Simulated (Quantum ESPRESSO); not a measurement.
# ZnS (F-43m): the LO frequency by hand

Wanted: the LO mode of ZnS (F-43m) from the TO mode and the field response.

Method: DFT LDA, scalar-relativistic, plane waves, PseudoDojo norm-conserving pseudopotentials, in Quantum ESPRESSO 7.5.

The database entry behind the starting cell differs from later determinations by our own check (about 0.1 % short), so it need not match the best structure at ambient conditions.

## Step 1: The relaxed structure

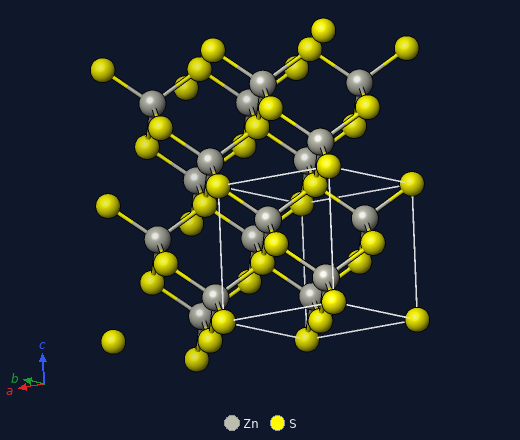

The cell as given, from a free direction (zinc light grey, sulfur yellow). 2×1×2 cells are drawn. This picture shows the conventional cell, with its axes. Bonds to atoms that aren't drawn are left out. Some periodic images of atoms are drawn too.

Coordinates:

```xyz
2
Lattice="0.0000 2.6488 2.6488 2.6488 0.0000 2.6488 2.6488 2.6488 0.0000" Properties=species:S:1:pos:R:3 pbc="T T T"
Zn    1.3244    1.3244    1.3244
S     0.0000    0.0000    0.0000
```

This is the cell after its relaxation at this level of theory, not the database cell from which that began.

## Step 2: What the response run gave

A linear-response run on the relaxed cell, with the response to an electric field; only its zone-centre results are used. Cutoff 84 Ry, k mesh 8×8×8.

The program printed:

```text
[banners, grids, parts of the stress and lines that vanish by symmetry left out]
Program PHONON v.7.5
     Reading xml data from directory:

[...]
Exchange-correlation= PW
                           (   1   4   0   0   0   0   0)
[...]
kinetic-energy cut-off    =      84.0000  Ry
     charge density cut-off    =     336.0000  Ry
     convergence threshold     =      1.0E-18
[...]
Exchange-correlation= PW
                           (   1   4   0   0   0   0   0)
[...]
q = (   0.0000000   0.0000000   0.0000000 )
     25 Sym.Ops. (with q -> -q+G )
     G cutoff =  426.4771  (  26229 G-vectors)     FFT grid: ( 45, 45, 45)
     number of k points=    29
[...]
Mode symmetry, T_d (-43m)  point group:
[...]
Dielectric constant
[...]
End of electric fields calculation
          Dielectric constant in cartesian axis
          (       6.348327810       0.000000000      -0.000000000 )
          (       0.000000000       6.348327810      -0.000000000 )
          (       0.000000000       0.000000000       6.348327810 )
          Effective charges (d Force / dE) in cartesian axis without acoustic sum rule applied (asr)
           atom    1  Zn    Mean Z*:        1.90978
      Ex  (        1.90978        0.00000       -0.00000 )
      Ey  (        0.00000        1.90978       -0.00000 )
      Ez  (       -0.00000       -0.00000        1.90978 )
           atom    2  S     Mean Z*:       -1.92899
      Ex  (       -1.92899       -0.00000       -0.00000 )
      Ey  (       -0.00000       -1.92899       -0.00000 )
      Ez  (       -0.00000       -0.00000       -1.92899 )
          Effective charges Sum: Mean:       -0.01922
[...]
Effective charges (d Force / dE) in cartesian axis with asr applied:
           atom    1  Zn    Mean Z*:        1.91938
[...]
atom    2  S     Mean Z*:       -1.91938
[...]
Representation #   1 modes #   1   2   3
[...]
End of self-consistent calculation
     Convergence has been achieved
     Representation #   2 modes #   4   5   6
[...]
End of self-consistent calculation
     Convergence has been achieved
[...]
Dielectric constant in cartesian axis
          (       6.348327810       0.000000000      -0.000000000 )
          (       0.000000000       6.348327810      -0.000000000 )
          (       0.000000000       0.000000000       6.348327810 )
          Effective charges (d Force / dE) in cartesian axis without acoustic sum rule applied (asr)
           atom    1  Zn    Mean Z*:        1.90978
      Ex  (        1.90978        0.00000       -0.00000 )
      Ey  (        0.00000        1.90978       -0.00000 )
      Ez  (       -0.00000       -0.00000        1.90978 )
           atom    2  S     Mean Z*:       -1.92899
      Ex  (       -1.92899       -0.00000       -0.00000 )
      Ey  (       -0.00000       -1.92899       -0.00000 )
      Ez  (       -0.00000       -0.00000       -1.92899 )
          Effective charges Sum: Mean:       -0.01922
[...]
Effective charges (d Force / dE) in cartesian axis with asr applied:
           atom    1  Zn    Mean Z*:        1.91938
[...]
atom    2  S     Mean Z*:       -1.91938
[...]
q = (    0.000000000   0.000000000   0.000000000 )
[...]
freq (    1) =       0.085897 [THz] =       2.865206 [cm-1]
     freq (    2) =       0.085897 [THz] =       2.865206 [cm-1]
     freq (    3) =       0.085897 [THz] =       2.865206 [cm-1]
     freq (    4) =       8.729477 [THz] =     291.184024 [cm-1]
     freq (    5) =       8.729477 [THz] =     291.184024 [cm-1]
     freq (    6) =       8.729477 [THz] =     291.184024 [cm-1]
[...]
Mode symmetry, T_d (-43m)  point group:
     freq (   1-   3) =          2.9  [cm-1]   --> T_2  G_15 P_4   I+R
     freq (   4-   6) =        291.2  [cm-1]   --> T_2  G_15 P_4   I+R

   JOB DONE.
```

```tsv
quantity	value
cell volume Ω (Å³)	37.167
mass of Zn (u)	65.380
mass of S (u)	32.060
Born charge of Zn, raw (e)	1.910
Born charge of S, raw (e)	-1.929
ε∞	6.348
ω(TO) after the sum rule (cm⁻¹)	291.2
```

## Step 3: The calculation

The charges must sum to zero over the cell; taking off their mean, -0.010 e, leaves Z* = 1.919 e on Zn. In the polar mode Zn moves against S, so the reduced mass is μ = 65.38 × 32.06 / 97.44 = 21.512 u.

A longitudinal wave builds up a field that adds to the restoring force: ω(LO)² = ω(TO)² + 4π Z*² / (μ Ω ε∞), in Hartree atomic units. With μ = 39213 electron masses and Ω = 250.82 bohr³ the second term is 7.4147e-07 Ha², or 35716 cm⁻² (1 Ha = 219474.6 cm⁻¹).

So ω(LO) = √(84786 + 35716) = 347.1 cm⁻¹, and by the Lyddane-Sachs-Teller relation ε₀ = ε∞ (ω(LO)/ω(TO))² = 9.02.

## Step 4: Check against the program

The analysis program adds the same non-analytic term to the full matrix, here for q along (1 0 0).

The program printed:

```text
[banner, memory and clock lines left out]
Program DYNMAT v.7.5

     Reading Dynamical Matrix from file g.dyn
     ...Force constants read
     ...epsilon and Z* read

     Polarizability (A^3 units)
     multiply by 0.359353 for Clausius-Mossotti correction
        15.818703    0.000000    0.000000
         0.000000   15.818703    0.000000
        -0.000000   -0.000000   15.818703

     IR activities are in (D/A)^2/amu units

# mode   [cm-1]    [THz]      IR
    1     -0.00   -0.0000    0.0000
    2     -0.00   -0.0000    0.0000
    3      0.00    0.0000    0.0000
    4    291.18    8.7293    3.9511
    5    291.18    8.7293    3.9511
    6    347.13   10.4067    3.9511
```

ε₀ comes from the program's run without a direction of q.

```tsv
quantity	by hand	program
ω(LO) (cm⁻¹)	347.1	347.1
ε₀	9.02	9.02
```

## Step 5: Results

```json
{
 "TO mode": "291.2 cm⁻¹",
 "LO mode": "347.1 cm⁻¹",
 "static dielectric constant": "9.023"
}
```

**Reading.** The LO mode of ZnS (F-43m) lies at 347 cm⁻¹, 56 cm⁻¹ above the TO mode; the formula meets the program within 0.1 cm⁻¹, as it must for a cubic crystal with one polar mode. ω(LO)² − ω(TO)² goes with Z*²/ε∞: an error of 5 % in ε∞ would move the LO mode by 2.5 cm⁻¹, and semilocal functionals tend to overestimate ε∞. The raw charges miss their sum by 0.019 e, a sign that the k mesh is short for the field response, so ε∞ may be some per cent too high. These are harmonic values at zero temperature, at the volume of this functional, for the structure held cubic; stability elsewhere in the zone is no part of this calculation.

Measured cost of this study's runs, whether or not they are used above (LDA, ZnS, 2 atoms, k-mesh 8×8×8, cutoff 84 Ry), on shared hosts:

| program | run | hardware | runs | wall time |
| --- | --- | --- | --- | --- |
| Quantum ESPRESSO's pw.x | SCF | 4 MPI ranks of Intel Xeon 6975P-C (Granite Rapids) | 1 | 5.9 s |
| Quantum ESPRESSO's ph.x | phonons by linear response | 4 MPI ranks of Intel Xeon 6975P-C (Granite Rapids) | 1 | 2.5 min |
| Quantum ESPRESSO's dynmat.x | zone-centre modes, IR and Raman | 1 thread of Intel Xeon 6975P-C (Granite Rapids) | 2 | 0.62 to 0.63 s each |

Each time is that of one step. Some steps read the files of earlier runs, which need not all be listed here.

[Host names and launcher messages were left out of these logs when they were recorded.]

[Logs are printed without paths, hosts, clocks, repeated set-up lines and the standing remarks that a program may print on its own settings, such as how far it seeks lower states.]

[Hosts, paths, dates, database ids (printed as entryN), source tags and the programs' standing remarks are cut or masked in the printed files.]
